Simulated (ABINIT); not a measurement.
# BP (P6_3mc): G0W0 in ABINIT against the bands in the self-energy, part 2 of 2

Aim: move the bands in the self-energy of a G0W0 run on BP (P6_3mc) over a wide range.

ABINIT 10.8.3; LDA and many-body steps on it, plane waves. Known limits of the many-body steps: not at the basis limit; coarse k mesh.

So far. Step 2 (Screening, 3×3×2 mesh, 113 bands, screening to 176.9 eV): Local fields lower ε∞ by 9 %. On a Γ-centred mesh this coarse the value itself is usually too large, while a short band sum pulls it down.

## 5. 34 bands

Level of this step: G0W0 on LDA, plane waves, norm-conserving pseudopotentials (ABINIT).

The self-energy is evaluated for the states that the input lists, and the levels follow from it, in one-shot runs by the linearised quasiparticle equation.

Contents of run.abi:

```
acell 3*1.0 Angstrom
rprim 
  3.188315636131 0.000000000018 0.000000000000
  -1.594157818081 2.761162336164 0.000000000000
  0.000000000000 0.000000000000 5.290073530000
ntypat 2
znucl 5 15
natom 4
typat 1 1 2 2
xred 
  0.666666666667 0.333333333333 0.500407340000
  0.333333333333 0.666666666667 0.000407340000
  0.666666666667 0.333333333333 0.874592660000
  0.333333333333 0.666666666667 0.374592660000
pp_dirpath "pseudos"
pseudos "B.upf, P.upf"
ecut 34
ngkpt 3 3 2
nshiftk 1
shiftk 0 0 0
kptopt 1
chksymbreak 0
istwfk *1
occopt 1
irdwfk 1
optdriver 4
nband 34
gwcalctyp 0
ecutsigx 34
symsigma 1
nkptgw 2
kptgw 
  0.0000000000 0.0000000000 0.0000000000
  0.3333333333 0.3333333333 0.0000000000
bdgw 
  7 10
  6 11
ecuteps 6.5
irdscr 1
ppmodel 1
indata_prefix "in"
outdata_prefix "out"
tmpdata_prefix "tmp"
```

Run with:

```sh
> OMP_NUM_THREADS=1 mpirun -n 4 abinit run.abi > log
```

What it wrote:

```text
.Version 10.8.3 of ABINIT. v10.8.2 released Aug 2026.

 Symmetries : space group P6_3 m c (#186); Bravais hP (primitive hexag.)
[... echo of the input left out ...]
== DATASET  1 ==================================================================
-   mpi_nproc: 4, omp_nthreads: 1 (-1 if OMP is not activated)

--- !DatasetInfo
iteration_state: {dtset: 1, }
dimensions: {natom: 4, nkpt: 6, mband: 34, nsppol: 1, nspinor: 1, nspden: 1, mpw: 2994, }
cutoff_energies: {ecut:  34.0, pawecutdg:  -1.0, }
[...]
Band     E0 <VxcDFT>   SigX SigC(E0)      Z dSigC/dE  Sig(E)    E-E0       E
[...]
10  14.875 -12.471  -5.829  -4.907   0.781  -0.280 -11.115   1.356  16.231
       11  14.875 -12.471  -5.829  -4.907   0.781  -0.280 -11.115   1.356  16.231

== END DATASET(S) ==============================================================
================================================================================

 -outvars: echo values of variables after computation  --------
           etotal      0.0000000000E+00
            nband          34
             nkpt           6
          spgroup         186
 [... the other variables as echoed above ...]

 Calculation completed.
```

Elapsed: 3.8 s, on 4 MPI ranks of Arm Neoverse V2, shared host; peak memory 0.43 GiB; 14 s of CPU time.

Numbers from this step:

```
G0W0 gap on the points computed              : 1.599 eV
starting gap on the mesh                     : 0.9250 eV
k of the valence top                         : 0, 0, 0
k of the conduction bottom                   : 0.3333, 0.3333, 0
least direct G0W0 gap on the computed points : 3.566 eV
```

The gap on the mesh goes from 0.92 eV to 1.60 eV, a correction of +0.67 eV.

## 6. 69 bands

Changes to run.abi since step 5:

```diff
@@ -26,3 +26,3 @@
 optdriver 4
-nband 34
+nband 69
 gwcalctyp 0
```

What it wrote:

```text
.Version 10.8.3 of ABINIT. v10.8.2 released Aug 2026.

 Symmetries : space group P6_3 m c (#186); Bravais hP (primitive hexag.)
[... echo of the input left out ...]
== DATASET  1 ==================================================================
-   mpi_nproc: 4, omp_nthreads: 1 (-1 if OMP is not activated)

--- !DatasetInfo
iteration_state: {dtset: 1, }
dimensions: {natom: 4, nkpt: 6, mband: 69, nsppol: 1, nspinor: 1, nspden: 1, mpw: 2994, }
cutoff_energies: {ecut:  34.0, pawecutdg:  -1.0, }
[...]
Band     E0 <VxcDFT>   SigX SigC(E0)      Z dSigC/dE  Sig(E)    E-E0       E
[...]
10  14.875 -12.471  -5.829  -5.588   0.774  -0.292 -11.655   0.816  15.691
       11  14.875 -12.471  -5.829  -5.588   0.774  -0.292 -11.655   0.816  15.691

== END DATASET(S) ==============================================================
================================================================================

 -outvars: echo values of variables after computation  --------
           etotal      0.0000000000E+00
            nband          69
             nkpt           6
          spgroup         186
 [... the other variables as echoed above ...]

 Calculation completed.
```

Run time: 5.4 s. Hardware: 4 MPI ranks; peak memory 0.48 GiB; 21 s of CPU time.

Numbers from this step:

```yaml
g0w0_gap_on_the_points_computed: 1.674 eV
starting_gap_on_the_mesh: 0.9250 eV
k_of_the_valence_top: 0, 0, 0
k_of_the_conduction_bottom: 0.3333, 0.3333, 0
least_direct_g0w0_gap_on_the_computed_points: 3.566 eV
```

Against the run before, the gap moves by +0.075 eV.

## 7. 113 bands

Changes to run.abi since step 6:

```diff
@@ -26,3 +26,3 @@
 optdriver 4
-nband 69
+nband 113
 gwcalctyp 0
```

What it wrote:

```text
.Version 10.8.3 of ABINIT. v10.8.2 released Aug 2026.

 Symmetries : space group P6_3 m c (#186); Bravais hP (primitive hexag.)
[... echo of the input left out ...]
== DATASET  1 ==================================================================
-   mpi_nproc: 4, omp_nthreads: 1 (-1 if OMP is not activated)

--- !DatasetInfo
iteration_state: {dtset: 1, }
dimensions: {natom: 4, nkpt: 6, mband: 113, nsppol: 1, nspinor: 1, nspden: 1, mpw: 2994, }
cutoff_energies: {ecut:  34.0, pawecutdg:  -1.0, }
[...]
Band     E0 <VxcDFT>   SigX SigC(E0)      Z dSigC/dE  Sig(E)    E-E0       E
[...]
10  14.875 -12.471  -5.829  -5.812   0.773  -0.294 -11.830   0.642  15.517
       11  14.875 -12.471  -5.829  -5.812   0.773  -0.294 -11.830   0.642  15.517

== END DATASET(S) ==============================================================
================================================================================

 -outvars: echo values of variables after computation  --------
           etotal      0.0000000000E+00
            nband         113
             nkpt           6
          spgroup         186
 [... the other variables as echoed above ...]

 Calculation completed.
```

Wall time 7.4 s (4 MPI ranks); peak memory 0.56 GiB.

This step gave:

```yaml
g0w0_gap_on_the_points_computed: 1.731 eV
starting_gap_on_the_mesh: 0.9250 eV
k_of_the_valence_top: 0, 0, 0
k_of_the_conduction_bottom: 0.3333, 0.3333, 0
least_direct_g0w0_gap_on_the_computed_points: 3.588 eV
```

Against the run before, the gap moves by +0.057 eV.

## 8. Side by side

Times are wall times on 4 MPI ranks of Arm Neoverse V2, shared host. The host was busy with other work, so they are no guide to cost. A run's time includes the screening step that it read.

| run | mesh | bands | screening cutoff (eV) | DFT gap (eV) | gap on the mesh (eV) | direct (eV) | ε∞ used | time |
| --- | --- | --- | --- | --- | --- | --- | --- | --- |
| 16 bands | 3×3×2 | 16 | 176.9 | 0.925 | 1.357 | 3.592 | 12.94 | 10 s |
| 17 bands | 3×3×2 | 17 | 176.9 | 0.925 | 1.407 | 3.558 | 12.94 | 10 s |
| 34 bands | 3×3×2 | 34 | 176.9 | 0.925 | 1.599 | 3.566 | 12.94 | 11 s |
| 69 bands | 3×3×2 | 69 | 176.9 | 0.925 | 1.674 | 3.566 | 12.94 | 13 s |
| 113 bands | 3×3×2 | 113 | 176.9 | 0.925 | 1.731 | 3.588 | 12.94 | 15 s |

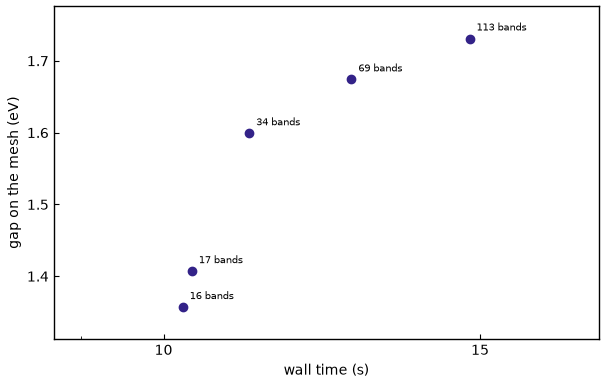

Result against wall time.

## 9. Results

| Item | Value |
| --- | --- |
| 16 bands | 1.357 eV |
| 17 bands | 1.407 eV |
| 34 bands | 1.599 eV |
| 69 bands | 1.674 eV |
| 113 bands | 1.731 eV |
| known limits | not at the basis limit; coarse k mesh |

**Reading.** The setting moved: bands in the self-energy. From 16 bands to 113 bands the gap moves by +0.37 eV. The last step still moves it by +0.057 eV. Bands and screening cutoff are coupled, so a series along one setting does not show full convergence. Bands and cutoff are finite, so the gap is not at the basis limit. The miss can reach some tenths of an eV and take either sign; the mesh is an error of its own. In the G0W0 runs levels were corrected at 2 k points alone, so a gap called «on the mesh» is the least over those, and an edge elsewhere would be missed. The 3×3×2 mesh is coarse for this cell, which bears on the long-range parts of exchange and screening.

[Paths, hosts, dates, memory and timing lines, banners, echoed tables and standing remarks are left out of the program output.]

[Logs are printed without paths, hosts, clocks, repeated set-up lines and the standing remarks that a program may print on its own settings, such as how far it seeks lower states.]

[Runs of the session that timed out or met a known fault of the program may be left out.]

[Hosts, paths, dates, database ids (printed as entryN), source tags and the programs' standing remarks are cut or masked in the printed files.]

[G0W0 gaps are taken among the corrected bands and points alone; a level outside them can change the order at an edge.]

[Where the unnamed code stands beside ABINIT at settings called matched, ABINIT's density can come from a denser mesh and the files from another edition; pairs whose starting gaps differed by over 0.03 eV were left out, so agreement reads better than it is.]
